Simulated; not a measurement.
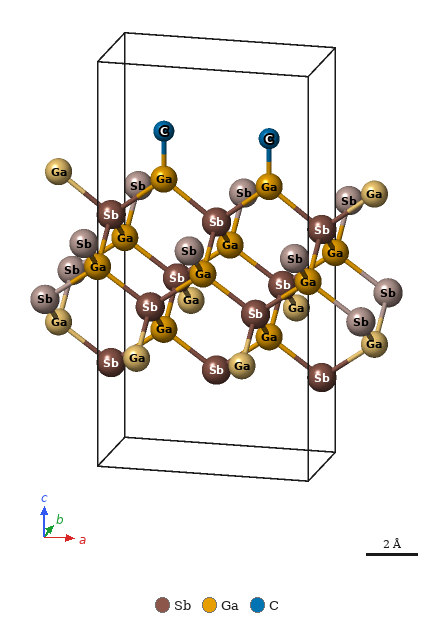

Figure 1. The starting structure (ball-and-stick view of the 2 × 1 repeat of the cell, with the vacuum cut short, seen slightly off an axis; neighbours outside the cell are drawn fainter). An atom can appear more than once, as a periodic image. Near neighbours in the periodic cell (some may lie outside the picture): Sb has 2 Ga at 2.65 Å; Ga has 4 Sb at 2.64 to 2.66 Å; Sb has 4 Ga at 2.64 to 2.70 Å; Ga has 1 C at 1.98 Å and 2 Sb at 2.70 Å; C has 1 Ga at 1.98 Å.

Geometry relaxation, with input and output: Ga$_{3}$Sb$_{3}$C (part 1 of 2)

The run: geometry relaxation of Ga$_{3}$Sb$_{3}$C (slab, 7 atoms in the cell). Method and program: DFT PBEsol, scalar-relativistic, plane waves, PAW, no spin polarisation.

The structure derives from an entry of the Crystallography Open Database. The input holds or restrains some coordinates. Forces given for the steps count only the free coordinates. It belongs to a series of runs on one base structure; here: C put at a top Ga site.

The program's output
```
Engine: dft, x86_64-unknown-linux-gnu
Pseudopotentials: kind: paw
Pseudopotential: Sb, paw, valence charge 15, recommended cutoff 420 eV (normal), Sb.paw
Pseudopotential: Ga, paw, valence charge 13, recommended cutoff 420 eV (normal), Ga.paw
Pseudopotential: C, paw, valence charge 4, recommended cutoff 420 eV (normal), C.paw
Functional definition: PBEsol
  exchange = pbesol_x
  correlation = pbesol_c
Crystal: 7 atoms, lattice volume = 497.445 Å³
Basis set: ecut = 420 eV, 9713 PW (Γ), exchange–correlation on 60×60×360 points (8 copies of the dense FFT grid, shifted against one another)
Bands: 53, of which v1, the nominal top of the filled ones, is band 44 counted from 1 (43 counted from 0)
Symmetry: 4 space group operations
Space group: Pmm2 (ITA 25), of the structure as read, at distance tolerance 7.9e-5 Å
k-points: 16 of 49
Non-local potential: Sb, projectors of the file, l = 0: 2, l = 1: 2, l = 2: 2, l = 3: 2
Non-local potential: Ga, projectors of the file, l = 0: 2, l = 1: 2, l = 2: 3, l = 3: 1
Non-local potential: C, projectors of the file, l = 0: 2, l = 1: 2, l = 2: 1
PAW form: soft (Blöchl's): semilocal exchange-correlation on the pseudo side does not see the compensation charge
PAW frozen core: Sb, regenerated for the run's functional, and the local potential with it (the file was generated under x = pbe(κ = 0.804, μ = 0.2195149727645171), c = pbe(β = 0.06672455060314922))
PAW frozen core: Ga, regenerated for the run's functional, and the local potential with it (the file was generated under x = pbe(κ = 0.804, μ = 0.2195149727645171), c = pbe(β = 0.06672455060314922))
PAW frozen core: C, regenerated for the run's functional, and the local potential with it (the file was generated under x = pbe(κ = 0.804, μ = 0.2195149727645171), c = pbe(β = 0.06672455060314922))
PAW one-centre angular grid: Sb, 590 points (default); XC on 64 Gauss nodes
PAW one-centre angular grid: Ga, 590 points (default); XC on 64 Gauss nodes
PAW one-centre angular grid: C, 110 points (default); XC on 64 Gauss nodes
Initial density: superposition of atomic densities (neutral atoms: chi_scale 0, normalization atom), corrected by the library's trained network
Initial wavefunctions: pseudopotential atomic-orbital guess
Functional: x = pbesol(κ = 0.804, μ = 0.12345679012345678), c = pbesol(β = 0.046)
SCF iter   1: F=—  HF=-30694.115775 eV  |F-HF|=—  |Δ(HF+E_count)|=         —  Δρ=2.33e-2  dr2=3.50e1  ethr=1.77e-3  p=-0.341 e·Å  D=-1.24e-1 V/Å  ΔV_dip=3.31 eV  dr2_dipole=1.74e1  V_vac-E_F(+/−)=7.80/4.49 eV  ⟨swp⟩=10.0  Hψ=3770  notcnv=0
efield: sawtooth ramp at fractional position 0.9814 (placed from the atoms, in the widest stretch of the axis that holds none; the zero of the levels goes with the place), width 0.0400; the density the first Hamiltonian is built on has a dipole p = -0.341 e·Å; the dipole correction subtracts the counter field D = -1.24e-1 V/Å, which shifts the + side's vacuum level by +3.31 eV against the − side's; the planar-averaged density in the ramp window peaks in size at 1.4e-5 e/Å³
preconditioner: auto → LDOS  [metal: Δε(μ)=0.044 eV  Ē_g=12.463 eV  σ=0.100 eV  W_gap=0.24  n_scr=68 (ndim 8)  ℏωp=12.7 eV  f_vac=0.561  D(μ)=2.85/eV (n_scr^D=8)  β→1.0]
SCF iter   2: F=—  HF=-30700.225331 eV  |F-HF|=—  |Δ(HF+E_count)|=    6.11e0  Δρ=6.34e-2  dr2=1.57e2  ethr=1.77e-3  p=0.070 e·Å  D=2.56e-2 V/Å  ΔV_dip=-0.68 eV  dr2_dipole=6.36e1  V_vac-E_F(+/−)=5.05/5.73 eV  ⟨swp⟩=5.5  Hψ=1901  notcnv=0  defer=46  recentre
SCF iter   3: F=—  HF=-30692.704975 eV  |F-HF|=—  |Δ(HF+E_count)|=    7.52e0  Δρ=8.37e-3  dr2=1.23e0  ethr=1.77e-3  p=-0.150 e·Å  D=-5.45e-2 V/Å  ΔV_dip=1.45 eV  dr2_dipole=5.60e-1  V_vac-E_F(+/−)=6.62/5.17 eV  ⟨swp⟩=4.9  Hψ=1655  notcnv=0  defer=44
SCF iter   4: F=—  HF=-30692.638632 eV  |F-HF|=—  |Δ(HF+E_count)|=   6.63e-2  Δρ=3.89e-3  dr2=2.08e-1  ethr=1.40e-3  p=-0.143 e·Å  D=-5.21e-2 V/Å  ΔV_dip=1.39 eV  dr2_dipole=6.58e-2  V_vac-E_F(+/−)=6.69/5.30 eV  ⟨swp⟩=2.0  Hψ=1019  notcnv=0  defer=43
SCF iter   5: F=—  HF=-30692.627361 eV  |F-HF|=—  |Δ(HF+E_count)|=   1.13e-2  Δρ=1.01e-3  dr2=8.81e-3  ethr=2.37e-4  p=-0.141 e·Å  D=-5.14e-2 V/Å  ΔV_dip=1.37 eV  dr2_dipole=1.12e-3  V_vac-E_F(+/−)=6.73/5.36 eV  ⟨swp⟩=1.0  Hψ=801  notcnv=0  defer=45
SCF iter   6: F=—  HF=-30692.627273 eV  |F-HF|=—  |Δ(HF+E_count)|=   8.85e-5  Δρ=1.10e-3  dr2=3.15e-2  ethr=1.00e-5  p=-0.146 e·Å  D=-5.30e-2 V/Å  ΔV_dip=1.41 eV  dr2_dipole=1.56e-2  V_vac-E_F(+/−)=6.77/5.36 eV  ⟨swp⟩=2.0  Hψ=1108  notcnv=0  defer=45
SCF iter   7: F=—  HF=-30692.626862 eV  |F-HF|=—  |Δ(HF+E_count)|=   4.11e-4  Δρ=3.27e-4  dr2=3.70e-3  ethr=1.00e-5  p=-0.142 e·Å  D=-5.17e-2 V/Å  ΔV_dip=1.38 eV  dr2_dipole=1.94e-3  V_vac-E_F(+/−)=6.76/5.38 eV  ⟨swp⟩=2.0  Hψ=875  notcnv=0  defer=45
SCF iter   8: F=—  HF=-30692.626827 eV  |F-HF|=—  |Δ(HF+E_count)|=   3.46e-5  Δρ=1.41e-4  dr2=9.25e-4  ethr=4.21e-6  p=-0.142 e·Å  D=-5.17e-2 V/Å  ΔV_dip=1.38 eV  dr2_dipole=4.96e-4  V_vac-E_F(+/−)=6.76/5.38 eV  ⟨swp⟩=1.0  Hψ=801  notcnv=0  defer=45
SCF iter   9: F=—  HF=-30692.626829 eV  |F-HF|=—  |Δ(HF+E_count)|=   2.18e-6  Δρ=4.90e-5  dr2=2.63e-5  ethr=1.05e-6  p=-0.142 e·Å  D=-5.18e-2 V/Å  ΔV_dip=1.38 eV  dr2_dipole=1.06e-5  V_vac-E_F(+/−)=6.76/5.38 eV  ⟨swp⟩=1.0  Hψ=807  notcnv=0  defer=45
SCF iter  10: F=-30692.626835 eV  HF=-30692.626833 eV  |F-HF|=1.90e-6  |Δ(HF+E_count)|=   4.00e-6  Δρ=1.10e-5  dr2=1.00e-6  ethr=2.56e-8  p=-0.142 e·Å  D=-5.18e-2 V/Å  ΔV_dip=1.38 eV  dr2_dipole=1.67e-9  V_vac-E_F(+/−)=6.76/5.38 eV  ⟨swp⟩=22.7  Hψ=8806  notcnv=0
SCF 1 converged in 10 iterations: F = -30692.626835 eV  dr2 = 1.00e-6
  greatest PAW one-centre occupation: 0.996 electrons in one spin orbital (limit 2), on the Sb atom at site 0 (counted from 0), in its partial waves of l = 2
relax step   1: F+E_penalty+E_count = -30692.62683536 eV  Δ(F+E_penalty+E_count) = +0.000e0 eV  max|allowed force component| = 8.460e-1 eV/Å  Δτ_max = 0.0000 Å  (10 SCF iters, dr2 threshold 2.25e-5 eV, accepted)
Initial density: handed on by an earlier stage of this run
Initial wavefunctions: those handed on with the density
iter 1 solved again at ethr=6.97e-4 eV; its pass at ethr=3.10e-3 eV (dr2=6.13e-1 eV) is discarded
SCF iter   1: F=—  HF=-30692.701715 eV  |F-HF|=—  |Δ(HF+E_count)|=         —  Δρ=1.00e-2  dr2=6.31e-1  ethr=6.97e-4  p=-0.142 e·Å  D=-5.18e-2 V/Å  ΔV_dip=1.38 eV  dr2_dipole=2.16e-1  V_vac-E_F(+/−)=6.79/5.41 eV  ⟨swp⟩=1.0  Hψ=2973  notcnv=0  defer=28
efield: sawtooth ramp at fractional position 0.9814 (handed on by an earlier solve), width 0.0400; the density the first Hamiltonian is built on has a dipole p = -0.142 e·Å; the dipole correction subtracts the counter field D = -5.18e-2 V/Å, which shifts the + side's vacuum level by +1.38 eV against the − side's; the planar-averaged density in the ramp window peaks in size at 2.4e-6 e/Å³
preconditioner: auto → LDOS  [metal: Δε(μ)=0.060 eV  Ē_g=12.324 eV  σ=0.100 eV  W_gap=0.31  n_scr=68 (ndim 8)  ℏωp=12.7 eV  f_vac=0.565  D(μ)=6.03/eV (n_scr^D=24)  β→1.0]
SCF iter   2: F=—  HF=-30692.665961 eV  |F-HF|=—  |Δ(HF+E_count)|=   3.58e-2  Δρ=3.05e-3  dr2=1.74e-1  ethr=6.97e-4  p=-0.152 e·Å  D=-5.54e-2 V/Å  ΔV_dip=1.48 eV  dr2_dipole=6.49e-2  V_vac-E_F(+/−)=6.82/5.34 eV  ⟨swp⟩=2.0  Hψ=1100  notcnv=0  defer=28
SCF iter   3: F=—  HF=-30692.657964 eV  |F-HF|=—  |Δ(HF+E_count)|=   8.00e-3  Δρ=9.15e-4  dr2=1.72e-2  ethr=1.97e-4  p=-0.146 e·Å  D=-5.29e-2 V/Å  ΔV_dip=1.41 eV  dr2_dipole=4.19e-3  V_vac-E_F(+/−)=6.78/5.37 eV  ⟨swp⟩=2.0  Hψ=1047  notcnv=0  defer=31
SCF iter   4: F=—  HF=-30692.657478 eV  |F-HF|=—  |Δ(HF+E_count)|=   4.86e-4  Δρ=2.30e-4  dr2=3.28e-4  ethr=1.96e-5  p=-0.147 e·Å  D=-5.34e-2 V/Å  ΔV_dip=1.42 eV  dr2_dipole=4.42e-5  V_vac-E_F(+/−)=6.79/5.37 eV  ⟨swp⟩=2.0  Hψ=960  notcnv=0  defer=37
SCF iter   5: F=—  HF=-30692.657520 eV  |F-HF|=—  |Δ(HF+E_count)|=   4.24e-5  Δρ=1.07e-4  dr2=1.05e-4  ethr=3.72e-7  p=-0.147 e·Å  D=-5.36e-2 V/Å  ΔV_dip=1.43 eV  dr2_dipole=3.24e-5  V_vac-E_F(+/−)=6.79/5.36 eV  ⟨swp⟩=2.0  Hψ=1247  notcnv=0  defer=37
SCF iter   6: F=—  HF=-30692.657536 eV  |F-HF|=—  |Δ(HF+E_count)|=   1.59e-5  Δρ=6.39e-5  dr2=8.29e-5  ethr=1.19e-7  p=-0.147 e·Å  D=-5.36e-2 V/Å  ΔV_dip=1.43 eV  dr2_dipole=3.28e-5  V_vac-E_F(+/−)=6.79/5.36 eV  ⟨swp⟩=2.0  Hψ=1116  notcnv=0  defer=37
SCF iter   7: F=-30692.657502 eV  HF=-30692.657550 eV  |F-HF|=4.79e-5  |Δ(HF+E_count)|=   1.35e-5  Δρ=3.92e-5  dr2=3.88e-5  ethr=5.08e-8  p=-0.148 e·Å  D=-5.37e-2 V/Å  ΔV_dip=1.43 eV  dr2_dipole=1.48e-5  V_vac-E_F(+/−)=6.79/5.36 eV  ⟨swp⟩=18.6  Hψ=7705  notcnv=0
SCF 2 converged in 7 iterations: F = -30692.657502 eV  dr2 = 3.88e-5
relax step   2: F+E_penalty+E_count = -30692.65750165 eV  Δ(F+E_penalty+E_count) = -3.067e-2 eV  max|allowed force component| = 8.537e-1 eV/Å  Δτ_max = 0.1946 Å  (7 SCF iters, dr2 threshold 4.47e-5 eV, accepted)
SCF iter   1: F=—  HF=-30692.690941 eV  |F-HF|=—  |Δ(HF+E_count)|=         —  Δρ=2.65e-3  dr2=2.99e-1  ethr=4.57e-4  p=-0.148 e·Å  D=-5.37e-2 V/Å  ΔV_dip=1.43 eV  dr2_dipole=1.52e-1  V_vac-E_F(+/−)=6.84/5.41 eV  ⟨swp⟩=3.2  Hψ=1519  notcnv=0  defer=43
efield: sawtooth ramp at fractional position 0.9814 (handed on by an earlier solve), width 0.0400; the density the first Hamiltonian is built on has a dipole p = -0.148 e·Å; the dipole correction subtracts the counter field D = -5.37e-2 V/Å, which shifts the + side's vacuum level by +1.43 eV against the − side's; the planar-averaged density in the ramp window peaks in size at 2.6e-6 e/Å³
preconditioner: auto → LDOS  [metal: Δε(μ)=0.079 eV  Ē_g=12.316 eV  σ=0.100 eV  W_gap=0.38  n_scr=68 (ndim 8)  ℏωp=12.7 eV  f_vac=0.565  D(μ)=5.65/eV (n_scr^D=12)  β→1.0]
SCF iter   2: F=—  HF=-30692.684137 eV  |F-HF|=—  |Δ(HF+E_count)|=   6.80e-3  Δρ=5.94e-4  dr2=3.39e-3  ethr=3.40e-4  p=-0.154 e·Å  D=-5.62e-2 V/Å  ΔV_dip=1.50 eV  dr2_dipole=9.64e-4  V_vac-E_F(+/−)=6.86/5.36 eV  ⟨swp⟩=1.0  Hψ=976  notcnv=0  defer=43
SCF iter   3: F=—  HF=-30692.685827 eV  |F-HF|=—  |Δ(HF+E_count)|=   1.69e-3  Δρ=4.86e-4  dr2=6.52e-3  ethr=3.86e-6  p=-0.153 e·Å  D=-5.56e-2 V/Å  ΔV_dip=1.48 eV  dr2_dipole=2.32e-3  V_vac-E_F(+/−)=6.85/5.37 eV  ⟨swp⟩=2.0  Hψ=1190  notcnv=0  defer=43
SCF iter   4: F=—  HF=-30692.685590 eV  |F-HF|=—  |Δ(HF+E_count)|=   2.37e-4  Δρ=1.53e-4  dr2=3.25e-4  ethr=3.86e-6  p=-0.153 e·Å  D=-5.57e-2 V/Å  ΔV_dip=1.48 eV  dr2_dipole=1.13e-4  V_vac-E_F(+/−)=6.85/5.37 eV  ⟨swp⟩=2.0  Hψ=979  notcnv=0  defer=43
SCF iter   5: F=-30692.685623 eV  HF=-30692.685643 eV  |F-HF|=1.95e-5  |Δ(HF+E_count)|=   5.27e-5  Δρ=6.42e-5  dr2=2.17e-5  ethr=5.18e-8  p=-0.153 e·Å  D=-5.56e-2 V/Å  ΔV_dip=1.48 eV  dr2_dipole=1.62e-7  V_vac-E_F(+/−)=6.85/5.36 eV  ⟨swp⟩=19.8  Hψ=8605  notcnv=0
SCF 3 converged in 5 iterations: F = -30692.685623 eV  dr2 = 2.17e-5
relax step   3: F+E_penalty+E_count = -30692.68562328 eV  Δ(F+E_penalty+E_count) = -2.812e-2 eV  max|allowed force component| = 1.222e-1 eV/Å  Δτ_max = 0.0439 Å  (5 SCF iters, dr2 threshold 4.55e-5 eV, accepted)
SCF iter   1: F=—  HF=-30692.686362 eV  |F-HF|=—  |Δ(HF+E_count)|=         —  Δρ=4.97e-4  dr2=6.05e-3  ethr=1.06e-4  p=-0.153 e·Å  D=-5.56e-2 V/Å  ΔV_dip=1.48 eV  dr2_dipole=2.89e-3  V_vac-E_F(+/−)=6.85/5.37 eV  ⟨swp⟩=2.0  Hψ=1251  notcnv=0  defer=35
efield: sawtooth ramp at fractional position 0.9814 (handed on by an earlier solve), width 0.0400; the density the first Hamiltonian is built on has a dipole p = -0.153 e·Å; the dipole correction subtracts the counter field D = -5.56e-2 V/Å, which shifts the + side's vacuum level by +1.48 eV against the − side's; the planar-averaged density in the ramp window peaks in size at 2.4e-6 e/Å³
preconditioner: auto → LDOS  [metal: Δε(μ)=0.064 eV  Ē_g=12.315 eV  σ=0.100 eV  W_gap=0.34  n_scr=68 (ndim 8)  ℏωp=12.7 eV  f_vac=0.565  D(μ)=4.63/eV (n_scr^D=10)  β→1.0]
SCF iter   2: F=—  HF=-30692.686125 eV  |F-HF|=—  |Δ(HF+E_count)|=   2.37e-4  Δρ=1.38e-4  dr2=1.64e-4  ethr=6.88e-6  p=-0.154 e·Å  D=-5.60e-2 V/Å  ΔV_dip=1.49 eV  dr2_dipole=4.67e-5  V_vac-E_F(+/−)=6.86/5.36 eV  ⟨swp⟩=1.0  Hψ=976  notcnv=0  defer=35
SCF iter   3: F=—  HF=-30692.686172 eV  |F-HF|=—  |Δ(HF+E_count)|=   4.65e-5  Δρ=1.23e-4  dr2=2.31e-4  ethr=1.87e-7  p=-0.154 e·Å  D=-5.59e-2 V/Å  ΔV_dip=1.49 eV  dr2_dipole=6.41e-5  V_vac-E_F(+/−)=6.85/5.36 eV  ⟨swp⟩=2.0  Hψ=1191  notcnv=0  defer=35
SCF iter   4: F=—  HF=-30692.686143 eV  |F-HF|=—  |Δ(HF+E_count)|=   2.87e-5  Δρ=4.42e-5  dr2=3.09e-5  ethr=1.87e-7  p=-0.154 e·Å  D=-5.59e-2 V/Å  ΔV_dip=1.49 eV  dr2_dipole=1.14e-5  V_vac-E_F(+/−)=6.85/5.36 eV  ⟨swp⟩=2.0  Hψ=1164  notcnv=0  defer=35
SCF iter   5: F=—  HF=-30692.686149 eV  |F-HF|=—  |Δ(HF+E_count)|=   6.13e-6  Δρ=1.41e-5  dr2=1.04e-6  ethr=3.52e-8  p=-0.154 e·Å  D=-5.59e-2 V/Å  ΔV_dip=1.49 eV  dr2_dipole=2.52e-7  V_vac-E_F(+/−)=6.85/5.36 eV  ⟨swp⟩=2.0  Hψ=904  notcnv=0  defer=35
SCF iter   6: F=-30692.686150 eV  HF=-30692.686150 eV  |F-HF|=1.89e-7  |Δ(HF+E_count)|=   8.51e-7  Δρ=5.16e-6  dr2=2.89e-7  ethr=1.06e-9  p=-0.154 e·Å  D=-5.58e-2 V/Å  ΔV_dip=1.49 eV  dr2_dipole=3.19e-8  V_vac-E_F(+/−)=6.85/5.36 eV  ⟨swp⟩=16.9  Hψ=7540  notcnv=0
SCF 4 converged in 6 iterations: F = -30692.686150 eV  dr2 = 2.89e-7
  Residual-converged pass: ⟨swp⟩=1.1  Hψ=914  notcnv=0  max |occ|·‖R‖ = 7.0e-9 eV (tolerance 1.0e-8 eV)  dr2=2.89e-7  dr2_onsite=3.72e-8  max |Δocc| = 1.8e-11
relax step   4: F+E_penalty+E_count = -30692.68614995 eV  Δ(F+E_penalty+E_count) = -5.267e-4 eV  max|allowed force component| = 6.914e-3 eV/Å  Δτ_max = 0.0098 Å  (6 SCF iters, dr2 threshold 9.33e-7 eV, accepted)
iter 1 solved again at ethr=3.16e-10 eV; its pass at ethr=3.10e-3 eV (dr2=2.78e-7 eV) is discarded
SCF iter   1: F=—  HF=-30692.686163 eV  |F-HF|=—  |Δ(HF+E_count)|=         —  Δρ=5.10e-6  dr2=2.77e-7  ethr=3.16e-10  p=-0.154 e·Å  D=-5.58e-2 V/Å  ΔV_dip=1.49 eV  dr2_dipole=2.66e-8  V_vac-E_F(+/−)=6.85/5.36 eV  ⟨swp⟩=1.0  Hψ=2080  notcnv=0
efield: sawtooth ramp at fractional position 0.9814 (handed on by an earlier solve), width 0.0400; the density the first Hamiltonian is built on has a dipole p = -0.154 e·Å; the dipole correction subtracts the counter field D = -5.58e-2 V/Å, which shifts the + side's vacuum level by +1.49 eV against the − side's; the planar-averaged density in the ramp window peaks in size at 1.9e-6 e/Å³
preconditioner: auto → LDOS  [metal: Δε(μ)=0.073 eV  Ē_g=12.319 eV  σ=0.100 eV  W_gap=0.38  n_scr=68 (ndim 8)  ℏωp=12.7 eV  f_vac=0.565  D(μ)=4.44/eV (n_scr^D=10)  β→1.0]
SCF iter   2: F=—  HF=-30692.686150 eV  |F-HF|=—  |Δ(HF+E_count)|=   1.28e-5  Δρ=4.82e-6  dr2=1.45e-7  ethr=3.15e-10  p=-0.154 e·Å  D=-5.58e-2 V/Å  ΔV_dip=1.49 eV  dr2_dipole=1.63e-8  V_vac-E_F(+/−)=6.85/5.36 eV  ⟨swp⟩=2.0  Hψ=1271  notcnv=0
SCF iter   3: F=-30692.686150 eV  HF=-30692.686150 eV  |F-HF|=3.33e-8  |Δ(HF+E_count)|=   3.63e-8  Δρ=1.70e-6  dr2=2.29e-8  ethr=1.14e-10  p=-0.154 e·Å  D=-5.58e-2 V/Å  ΔV_dip=1.49 eV  dr2_dipole=3.24e-9  V_vac-E_F(+/−)=6.85/5.36 eV  ⟨swp⟩=10.0  Hψ=5873  notcnv=0
SCF 5 converged in 3 iterations: F = -30692.686150 eV  dr2 = 2.29e-8
relax step   5: F+E_penalty+E_count = -30692.68615019 eV  Δ(F+E_penalty+E_count) = -2.485e-7 eV  max|allowed force component| = 7.196e-3 eV/Å  Δτ_max = 0.0000 Å  (3 SCF iters, accepted)
```

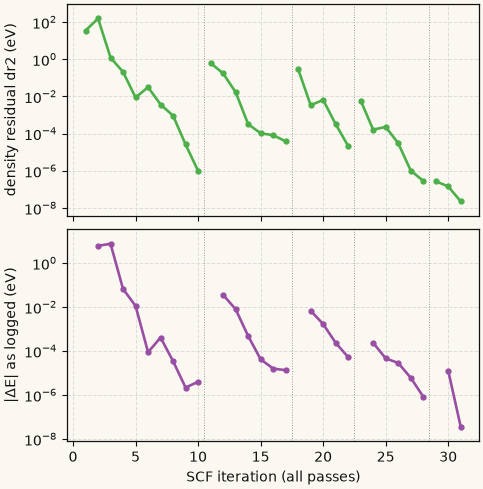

Figure 2. Convergence of the self-consistent field: density residual dr2 and size of the energy change against the SCF iteration. The dotted lines part the SCF passes of the relaxation: geometry steps, rejected trials and re-solves on a re-selected basis. The 5 passes take 3 to 10 iterations each, 31 in all.

Cost: the PBEsol relaxation behind this (7 atoms in its input) took 36 s of wall time on 2 threads of AMD EPYC 9R45 (Zen 5), with a peak memory of 0.91 GiB. The command was `dft run input.yaml --threads 2 --pin off --max-ram 5120MiB --backend cpu --events-out ev --progress --plain --runs-dir out`. The host was shared, so the time is rough. The program was a development build.
